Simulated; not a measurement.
# Spectral function of monolayer 1H-MoTe₂

A single sheet of 1H-MoTe₂, cut from the crystal (space group P6₃/mmc), with relaxed atoms (a = 3.518 Å in the plane). On the left, the states along lines of the zone; on the right, cuts at fixed wave vector, each scaled to its own maximum. Calculated with the PBEsol functional (a plane-wave cutoff of 420 eV and 12 × 12 × 1 k-points). Zero is the highest filled state on the path.

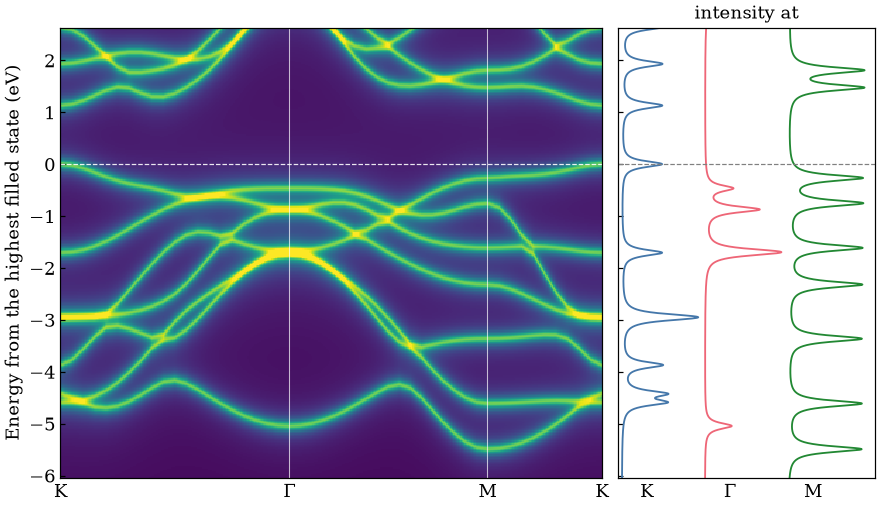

The gap on the path is 1.13 eV and direct, at K. The curve at M has its uppermost filled peaks at −0.27, −0.75 and −1.61 eV.

For this picture levels are drawn 140 meV wide (full width at half height), and joined by number between the computed points, so a crossing can look like a narrow gap; bright means much weight. The map holds no matrix elements and no lifetime beyond the drawn width, so a measured spectrum would differ in brightness. Photoemission itself sees only the part below zero. Gaps from this functional are too small as a rule. Spin–orbit coupling is left out; a second run with it takes the gap on the mesh from 1.13 to 0.99 eV.

Measured cost: 10 s on 4 threads of Arm Neoverse V2, shared host (SCF, states at listed k-points, fields at the nuclei and DOS, PBEsol, Te2Mo, 3 atoms, k-mesh 12×12×1, cutoff 420 eV).
